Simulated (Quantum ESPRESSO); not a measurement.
# TlCl (Pm-3m): functionals and potentials for phonons, part 2 of 4

How much do the vibrations of TlCl (Pm-3m) move from one level of theory to another?

Quantum ESPRESSO 7.5; DFT LDA, scalar-relativistic, plane waves, PseudoDojo norm-conserving pseudopotentials.

So far. Step 2 (A first look): A gap of 1.9 eV opens on this mesh, so the crystal is taken as an insulator; the start stands at -3.2 GPa. Step 4 (Self-consistent run for the response): The cell stands at -0.022 GPa, close enough for phonons.

The database entry behind the starting cell differs from later determinations by our own check (0.1 to 0.3 % short, probably kX units), so it need not match the best structure at ambient conditions.

In doubt: a PseudoDojo file used here is known to give poor structures and forces (step 8), so the values of those runs are not to be relied on.

### Step 5. Linear response at Γ

At q = 0 one unit cell holds all displacements; symmetry groups them into irreducible representations that are solved one by one. The response to a field gives ε∞ and the Born charges, which polar modes need.

File ph.in:

```
phonons
&inputph
   prefix = 'x'
   outdir = './tmp'
   fildyn = 'g.dyn'
   tr2_ph = 1.0d-18
   epsil = .true.
/
0.000000000000 0.000000000000 0.000000000000
```

Run with:

```sh
> OMP_NUM_THREADS=1 mpirun -n 4 ph.x -nk 4 -in ph.in > ph.out
```

Log:

```text
[banners, grids, parts of the stress and lines that vanish by symmetry left out]
[banner, memory and clock lines left out]
Program PHONON v.7.5

     ./tmp/x.save/

     IMPORTANT: XC functional enforced from input :
     Exchange-correlation= PW
                           (   1   4   0   0   0   0   0)
     Any further DFT definition will be discarded
     Please, verify this is what you really want

     G-vector sticks info

     Reading collected, re-writing distributed wavefunctions in ./tmp/

     Number and degeneracy of irreps per q-point
       N         xq(1)         xq(2)         xq(3)   N irreps
       1   0.000000000   0.000000000   0.000000000       2
        3   3

     Calculation of q =    0.0000000   0.0000000   0.0000000

     phonons

     bravais-lattice index     =            1
     lattice parameter (alat)  =       6.9788  a.u.
     unit-cell volume          =     339.8976 (a.u.)^3
     number of atoms/cell      =            2
     number of atomic types    =            2
     kinetic-energy cut-off    =      62.0000  Ry
     charge density cut-off    =     248.0000  Ry
     convergence threshold     =      1.0E-18
     beta                      =       0.7000
     number of iterations used =            4
     Exchange-correlation= PW
                           (   1   4   0   0   0   0   0)

     celldm(1)=    6.97883  celldm(2)=    0.00000  celldm(3)=    0.00000
     celldm(4)=    0.00000  celldm(5)=    0.00000  celldm(6)=    0.00000

     crystal axes: (cart. coord. in units of alat)
               a(1) = (  1.0000  0.0000  0.0000 )
               a(2) = (  0.0000  1.0000  0.0000 )
               a(3) = (  0.0000  0.0000  1.0000 )

     reciprocal axes: (cart. coord. in units 2 pi/alat)
               b(1) = (  1.0000  0.0000  0.0000 )
               b(2) = (  0.0000  1.0000  0.0000 )
               b(3) = (  0.0000  0.0000  1.0000 )

     Atoms inside the unit cell:

     Cartesian axes

     site n.  atom      mass           positions (alat units)
        1  Tl    204.3800   tau(    1) = (    0.00000    0.00000    0.00000  )
        2  Cl     35.4500   tau(    2) = (    0.50000    0.50000    0.50000  )

     Computing dynamical matrix for
                    q = (   0.0000000   0.0000000   0.0000000 )

     49 Sym.Ops. (with q -> -q+G )

     G cutoff =  305.9549  (  22335 G-vectors)     FFT grid: ( 36, 36, 36)
     number of k points=    20
                       cart. coord. in units 2pi/alat
        k(    1) = (   0.0000000   0.0000000   0.0000000), wk =   0.0092593
        k(    2) = (   0.0000000   0.0000000   0.1666667), wk =   0.0555556
        k(    3) = (   0.0000000   0.0000000   0.3333333), wk =   0.0555556
        [... further k-points left out ...]

     PseudoPot. # 1 for Tl read from file:
     ./pseudo/Tl.upf
     Pseudo is Norm-conserving + core correction, Zval = 13.0
     Using radial grid of 1936 points,  6 beta functions with:
                l(1) =   0
                l(2) =   0
                l(3) =   1
                l(4) =   1
                l(5) =   2
                l(6) =   2

     PseudoPot. # 2 for Cl read from file:
     ./pseudo/Cl.upf
     Pseudo is Norm-conserving + core correction, Zval =  7.0
     Using radial grid of 1016 points,  6 beta functions with:
                l(1) =   0
                l(2) =   0
                l(3) =   1
                l(4) =   1
                l(5) =   2
                l(6) =   2

     Mode symmetry, O_h (m-3m)  point group:

     Electric field:
     Dielectric constant
     Born effective charges as d Force / d E

     Atomic displacements:
     There are    2 irreducible representations

     Representation     1      3 modes -  To be done

     Representation     2      3 modes -  To be done

     Alpha used in Ewald sum =   2.4000

     Electric Fields Calculation

      iter #   1   av.it.:   7.3
      thresh= 1.000E-02 alpha_mix =  0.700 |ddv_scf|^2 =  6.189E-07

      iter #   2   av.it.:  13.0
      thresh= 7.867E-05 alpha_mix =  0.700 |ddv_scf|^2 =  4.643E-07

      iter #   3   av.it.:  12.1
      thresh= 6.814E-05 alpha_mix =  0.700 |ddv_scf|^2 =  3.734E-09

      iter #   4   av.it.:  12.0
      thresh= 6.111E-06 alpha_mix =  0.700 |ddv_scf|^2 =  7.847E-11

      iter #   5   av.it.:  12.2
      thresh= 8.858E-07 alpha_mix =  0.700 |ddv_scf|^2 =  8.333E-13

      iter #   6   av.it.:  12.1
      thresh= 9.129E-08 alpha_mix =  0.700 |ddv_scf|^2 =  5.628E-15

      iter #   7   av.it.:  12.3
      thresh= 7.502E-09 alpha_mix =  0.700 |ddv_scf|^2 =  1.081E-16

      iter #   8   av.it.:  12.4
      thresh= 1.040E-09 alpha_mix =  0.700 |ddv_scf|^2 =  8.478E-20

     End of electric fields calculation

          Dielectric constant in cartesian axis

          (       6.673642240       0.000000000       0.000000000 )
          (       0.000000000       6.673642240       0.000000000 )
          (       0.000000000       0.000000000       6.673642240 )

          Effective charges (d Force / dE) in cartesian axis without acoustic sum rule applied (asr)

           atom    1  Tl    Mean Z*:        2.13005
      Ex  (        2.13005        0.00000        0.00000 )
      Ey  (        0.00000        2.13005        0.00000 )
      Ez  (        0.00000        0.00000        2.13005 )
           atom    2  Cl    Mean Z*:       -2.15598
      Ex  (       -2.15598        0.00000        0.00000 )
      Ey  (        0.00000       -2.15598        0.00000 )
      Ez  (        0.00000        0.00000       -2.15598 )

          Effective charges Sum: Mean:       -0.02594
             -0.02594        0.00000        0.00000
              0.00000       -0.02594        0.00000
              0.00000        0.00000       -0.02594

          Effective charges (d Force / dE) in cartesian axis with asr applied:
           atom    1  Tl    Mean Z*:        2.14301
      E*x (        2.14301        0.00000        0.00000 )
      E*y (        0.00000        2.14301        0.00000 )
      E*z (        0.00000        0.00000        2.14301 )
           atom    2  Cl    Mean Z*:       -2.14301
      E*x (       -2.14301        0.00000        0.00000 )
      E*y (        0.00000       -2.14301        0.00000 )
      E*z (        0.00000        0.00000       -2.14301 )

     Representation #   1 modes #   1   2   3

     Self-consistent Calculation

      iter #   1   av.it.:   6.5
      thresh= 1.000E-02 alpha_mix =  0.700 |ddv_scf|^2 =  5.901E-07

      iter #   2   av.it.:  12.3
      thresh= 7.682E-05 alpha_mix =  0.700 |ddv_scf|^2 =  2.131E-07

      iter #   3   av.it.:  12.4
      thresh= 4.617E-05 alpha_mix =  0.700 |ddv_scf|^2 =  7.221E-09

      iter #   4   av.it.:  12.4
      thresh= 8.498E-06 alpha_mix =  0.700 |ddv_scf|^2 =  1.369E-10

      iter #   5   av.it.:  12.3
      thresh= 1.170E-06 alpha_mix =  0.700 |ddv_scf|^2 =  3.092E-12

      iter #   6   av.it.:  12.2
      thresh= 1.759E-07 alpha_mix =  0.700 |ddv_scf|^2 =  5.258E-15

[...]
End of self-consistent calculation

     Convergence has been achieved

     Representation #   2 modes #   4   5   6

     Self-consistent Calculation

[...]
iter #   2   av.it.:  12.7
      thresh= 2.000E-04 alpha_mix =  0.700 |ddv_scf|^2 =  3.387E-06

      iter #   3   av.it.:  12.1
      thresh= 1.840E-04 alpha_mix =  0.700 |ddv_scf|^2 =  1.568E-09

      iter #   4   av.it.:  12.2
      thresh= 3.959E-06 alpha_mix =  0.700 |ddv_scf|^2 =  1.334E-10

      iter #   5   av.it.:  12.7
      thresh= 1.155E-06 alpha_mix =  0.700 |ddv_scf|^2 =  5.024E-12

      iter #   6   av.it.:  12.3
      thresh= 2.241E-07 alpha_mix =  0.700 |ddv_scf|^2 =  1.547E-14

      iter #   7   av.it.:  12.4
      thresh= 1.244E-08 alpha_mix =  0.700 |ddv_scf|^2 =  4.443E-16

      iter #   8   av.it.:  12.2
      thresh= 2.108E-09 alpha_mix =  0.700 |ddv_scf|^2 =  8.579E-19

     End of self-consistent calculation

     Convergence has been achieved

     Number of q in the star =    1
     List of q in the star:
          1   0.000000000   0.000000000   0.000000000

          Dielectric constant in cartesian axis

          (       6.673642240       0.000000000       0.000000000 )
          (       0.000000000       6.673642240       0.000000000 )
          (       0.000000000       0.000000000       6.673642240 )

          Effective charges (d Force / dE) in cartesian axis without acoustic sum rule applied (asr)

           atom    1  Tl    Mean Z*:        2.13005
      Ex  (        2.13005        0.00000        0.00000 )
      Ey  (        0.00000        2.13005        0.00000 )
      Ez  (        0.00000        0.00000        2.13005 )
           atom    2  Cl    Mean Z*:       -2.15598
      Ex  (       -2.15598        0.00000        0.00000 )
      Ey  (        0.00000       -2.15598        0.00000 )
      Ez  (        0.00000        0.00000       -2.15598 )

          Effective charges Sum: Mean:       -0.02594
             -0.02594        0.00000        0.00000
              0.00000       -0.02594        0.00000
              0.00000        0.00000       -0.02594

          Effective charges (d Force / dE) in cartesian axis with asr applied:
           atom    1  Tl    Mean Z*:        2.14301
      E*x (        2.14301        0.00000        0.00000 )
      E*y (        0.00000        2.14301        0.00000 )
      E*z (        0.00000        0.00000        2.14301 )
           atom    2  Cl    Mean Z*:       -2.14301
      E*x (       -2.14301        0.00000        0.00000 )
      E*y (        0.00000       -2.14301        0.00000 )
      E*z (        0.00000        0.00000       -2.14301 )

     Diagonalizing the dynamical matrix

     q = (    0.000000000   0.000000000   0.000000000 )

 **************************************************************************
     freq (    1) =      -0.022355 [THz] =      -0.745678 [cm-1]
     freq (    2) =      -0.022355 [THz] =      -0.745678 [cm-1]
     freq (    3) =      -0.022355 [THz] =      -0.745678 [cm-1]
     freq (    4) =       1.944021 [THz] =      64.845571 [cm-1]
     freq (    5) =       1.944021 [THz] =      64.845571 [cm-1]
     freq (    6) =       1.944021 [THz] =      64.845571 [cm-1]
 **************************************************************************

     Mode symmetry, O_h (m-3m)  point group:

     freq (   1-   3) =         -0.7  [cm-1]   --> T_1u G_15  G_4- I
     freq (   4-   6) =         64.8  [cm-1]   --> T_1u G_15  G_4- I
```

Wall time 54 s (4 MPI ranks of Intel Xeon at 2.70GHz, shared host); 3.6 min of CPU time.

Read from the output:

| Property | Result |
| --- | --- |
| miss of the charge sum rule | 0.02593 e |
| largest acoustic frequency at the zone centre before the sum rule | -0.75 cm⁻¹ |
| highest optical zone-centre mode (no LO-TO term) | 64.85 cm⁻¹ |
| lowest optical zone-centre mode | 64.85 cm⁻¹ |
| mean high-frequency dielectric constant | 6.674 |
| largest Born charge in size (third of the trace) | 2.156 e |

Born charge (rows field, columns displacement), before the sum rule (e), principal values of the symmetric part by kind of site:

| atom | atoms with these values | low | middle | high | mean |
| --- | --- | --- | --- | --- | --- |
| Tl1 | 1 | 2.13 | 2.13 | 2.13 | 2.13 |
| Cl2 | 1 | -2.16 | -2.16 | -2.16 | -2.16 |

In full for Tl1:

```
2.13 0.00 0.00
0.00 2.13 0.00
0.00 0.00 2.13
```

High-frequency dielectric tensor:

```
6.67 0.00 0.00
0.00 6.67 0.00
0.00 0.00 6.67
```

The acoustic modes at Γ come out as far as 0.8 cm⁻¹ from zero, where they should vanish, a small numerical error; the Born charges miss their sum rule by 0.026 e, which is fair.

### Step 6. Modes with the sum rule

A rigid shift of the crystal must cost nothing, but grids and finite bases break this; the acoustic sum rule is imposed before the matrix is diagonalised again. With Born charges the intensities follow, and the static dielectric tensor.

File dynmat.in:

```
&input
   fildyn = 'g.dyn'
   asr = 'simple'
   fileig = 'dynmat.eig'
   lperm = .true.
/
```

Run with:

```sh
> dynmat.x -in dynmat.in > dynmat.out
```

Log:

```text
[banner, memory and clock lines left out]
Program DYNMAT v.7.5

     Reading Dynamical Matrix from file g.dyn
     ...Force constants read
     ...epsilon and Z* read
     A direction for q was not specified:TO-LO splitting will be absent

     Polarizability (A^3 units)
     multiply by 0.345875 for Clausius-Mossotti correction
        22.740687    0.000000    0.000000
         0.000000   22.740687    0.000000
         0.000000    0.000000   22.740687

     IR activities are in (D/A)^2/amu units

# mode   [cm-1]    [THz]      IR
    1     -0.00   -0.0000    0.0000
    2      0.00    0.0000    0.0000
    3      0.00    0.0000    0.0000
    4     64.86    1.9445    3.5073
    5     64.86    1.9445    3.5073
    6     64.86    1.9445    3.5073

Electronic dielectric permittivity tensor (relative, adimensional)
         6.673642    0.000000    0.000000
         0.000000    6.673642    0.000000
         0.000000    0.000000    6.673642

 ... with zone-center polar mode contributions
        41.976000    0.000000    0.000000
         0.000000   41.976000    0.000000
         0.000000    0.000000   41.976000
```

It took 0.69 s on 1 thread.

Read from the output:

```yaml
highest_optical_zone_centre_mode_no_lo_to_term: 64.86 cm⁻¹
lowest_optical_zone_centre_mode: 64.86 cm⁻¹
mean_static_dielectric_constant: 41.98
```

Unit eigenvectors of the mass-weighted matrix after the sum rule; no LO-TO term. The modes at Γ (shares of kinetic energy by element, %):

| mode | frequency (cm⁻¹) | symmetry | Tl % | Cl % |
| --- | --- | --- | --- | --- |
| 1 | 0.0 | acoustic | 85 | 15 |
| 2 | 0.0 | acoustic | 85 | 15 |
| 3 | 0.0 | acoustic | 85 | 15 |
| 4 | 64.9 | T1u | 15 | 85 |
| 5 | 64.9 | T1u | 15 | 85 |
| 6 | 64.9 | T1u | 15 | 85 |

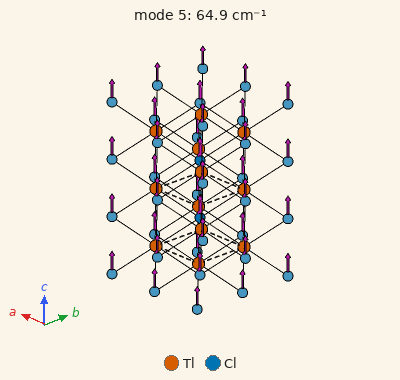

Displacement patterns of mode 5 at Γ; arrows are exaggerated. 1×1×2 cells are drawn. Some periodic images of atoms are drawn too.

Degenerate modes summed, no LO-TO term. Lines of the infrared spectrum (strongest = 100):

| position (cm⁻¹) | lines merged | label | IR intensity, relative |
| --- | --- | --- | --- |
| 65 | 3 | T1u | 100 |

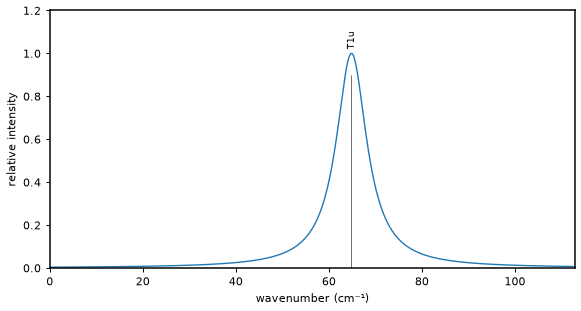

The infrared spectrum, broadened with Lorentzians of width 8 cm⁻¹; bars mark the lines.

Static dielectric tensor (ions relaxed, fixed cell):

```
41.98  0.00  0.00
 0.00 41.98  0.00
 0.00  0.00 41.98
```

The rule moves no optical mode by more than 0.1 cm⁻¹.

### Step 7. Modes along a direction of q (1 0 0)

A longitudinal polar mode sets up a macroscopic field that stiffens it; the term hangs on the direction from which q goes to zero.

File dynmat.in:

```
&input
   fildyn = 'g.dyn'
   asr = 'simple'
   fileig = 'dynmat.eig'
   q(1) = 1.0
   q(2) = 0.0
   q(3) = 0.0
/
```

Run with:

```sh
> dynmat.x -in dynmat.in > dynmat.out
```

Log:

```text
[banner, memory and clock lines left out]
Program DYNMAT v.7.5

     Reading Dynamical Matrix from file g.dyn
     ...Force constants read
     ...epsilon and Z* read

     Polarizability (A^3 units)
     multiply by 0.345875 for Clausius-Mossotti correction
        22.740687    0.000000    0.000000
         0.000000   22.740687    0.000000
         0.000000    0.000000   22.740687

     IR activities are in (D/A)^2/amu units

# mode   [cm-1]    [THz]      IR
    1     -0.00   -0.0000    0.0000
    2     -0.00   -0.0000    0.0000
    3      0.00    0.0000    0.0000
    4     64.86    1.9445    3.5073
    5     64.86    1.9445    3.5073
    6    162.67    4.8767    3.5073
```

Run time: 0.66 s. Hardware: 1 thread.

Read from the output:

* highest mode moved by the LO-TO term: 162.7 cm⁻¹

Zone-centre frequencies as printed; negative means imaginary. Modes:

| mode | frequency (cm⁻¹) |
| --- | --- |
| 1 | 0 |
| 2 | 0 |
| 3 | 0 |
| 4 | 64.86 |
| 5 | 64.86 |
| 6 | 162.7 |

The field moves one mode, from 65 to 163 cm⁻¹; the others stay.

### Step 8. Relaxation, PBE, PseudoDojo NC

Each level has its own equilibrium cell, and frequencies belong to that cell.

The potential files change with the level, under the same file names as before.

This step: DFT PBE, scalar-relativistic, plane waves, PseudoDojo norm-conserving pseudopotentials (Quantum ESPRESSO 7.5).

File relax.in:

```
&control
   calculation = 'vc-relax'
   prefix = 'x'
   outdir = './tmp'
   pseudo_dir = './pseudo'
   tprnfor = .true.
   tstress = .true.
   forc_conv_thr = 2.0d-05
   etot_conv_thr = 1.0d-07
   nstep = 40
/
&system
   ibrav = 1
   celldm(1) = 6.97883131
   nat = 2
   ntyp = 2
   ecutwfc = 72
   occupations = 'fixed'
   nbnd = 12
/
&electrons
   conv_thr = 1.0d-11
   mixing_beta = 0.7
   electron_maxstep = 100
/
&ions
/
&cell
   press_conv_thr = 0.2
/
ATOMIC_SPECIES
 Tl    204.3800  Tl.upf
 Cl     35.4500  Cl.upf
ATOMIC_POSITIONS crystal
 Tl     0.000000000   0.000000000   0.000000000
 Cl     0.500000000   0.500000000   0.500000000
K_POINTS automatic
 6 6 6 0 0 0
```

Run with:

```sh
> OMP_NUM_THREADS=1 mpirun -n 4 pw.x -nk 4 -in relax.in > relax.out
```

Log:

```text
[banners, grids, parts of the stress and lines that vanish by symmetry left out]
[banner, memory and clock lines left out]
Program PWSCF v.7.5

[...]
kinetic-energy cutoff     =      72.0000  Ry
     charge density cutoff     =     288.0000  Ry
     scf convergence threshold =      1.0E-11
[...]
energy convergence thresh.=      1.0E-07
     force convergence thresh. =      2.0E-05
     press convergence thresh. =      2.0E-01
     Exchange-correlation= PBE
                           (   1   4   3   4   0   0   0)
[...]
48 Sym. Ops., with inversion, found
[...]
number of k points=    20
[...]
End of self-consistent calculation
[...]
highest occupied, lowest unoccupied level (ev):     7.0995    8.8688
!    total energy              =    -154.54641240 Ry
[...]
convergence has been achieved in  11 iterations
[...]
kinetic-energy cutoff     =      72.0000  Ry
     charge density cutoff     =     288.0000  Ry
     scf convergence threshold =      1.0E-13
[...]
press convergence thresh. =      2.0E-01
     Exchange-correlation= PBE
                           (   1   4   3   4   0   0   0)
[...]
48 Sym. Ops., with inversion, found
[...]
number of k points=    20
[...]
End of self-consistent calculation
[...]
highest occupied, lowest unoccupied level (ev):     4.7358    6.9372
!    total energy              =    -154.55580425 Ry
[...]
convergence has been achieved in  12 iterations
[...]
atom    1 type  1   force =     0.00000000    0.00000000    0.00000000
     atom    2 type  2   force =     0.00000000    0.00000000    0.00000000
     Total force =     0.000000     Total SCF correction =     0.000000
[...]
total   stress  (Ry/bohr**3)                   (kbar)     P=        0.06
[...]
XML data file, charge density, pseudopotentials, collected wavefunctions
```

The job ended after 35 s (4 MPI ranks; 2.3 min of CPU time).

The steps of the relaxation:

| step | energy less that of the first step (eV) | largest force (eV/Å) | pressure (GPa) | volume (Å³) |
| --- | --- | --- | --- | --- |
| 1 | 0.0000 | 0.0000 | 5.45 | 50.37 |
| 2 | -0.0424 | 0.0000 | 4.21 | 51.78 |
| 3 | -0.0780 | 0.0000 | 3.02 | 53.36 |
| 4 | -0.1122 | 0.0000 | 1.54 | 55.80 |
| 5 | -0.1271 | 0.0000 | 0.25 | 58.57 |
| 6 | -0.1276 | 0.0000 | 0.03 | 59.14 |
| 7 | -0.1276 | 0.0000 | 0.00 | 59.21 |
| 8 | -0.1276 | 0.0000 | 0.00 | 59.21 |
| 9 | -0.1278 | 0.0000 | 0.01 | 59.21 |

| conventional cell, symmetrised | before | after | change |
| --- | --- | --- | --- |
| a (Å) | 3.693 | 3.898 | +5.5 % |
| b (Å) | 3.693 | 3.898 | +5.5 % |
| c (Å) | 3.693 | 3.898 | +5.5 % |
| volume (Å³/atom) | 25.18 | 29.60 | +17.6 % |

Final coordinates:

```
Tl Cl
1.0
     3.89760    0.00000    0.00000
     0.00000    3.89760    0.00000
     0.00000    0.00000    3.89760
Tl Cl
1 1
Direct
  0.00000 0.00000 0.00000
  0.50000 0.50000 0.50000
```

This step gave:

* volume per atom: 29.60 Å³
* pressure: 0.006000 GPa
* gap on the k-mesh: 2.201 eV

The volume changes by +17.6 % from the cell with which this run began.

(Part 2 of 4 ends here.)

[Host names and launcher messages were left out of these logs when they were recorded.]

[Logs are printed without paths, hosts, clocks, repeated set-up lines and the standing remarks that a program may print on its own settings, such as how far it seeks lower states.]

[Hosts, paths, dates, database ids (printed as entryN), source tags and the programs' standing remarks are cut or masked in the printed files.]
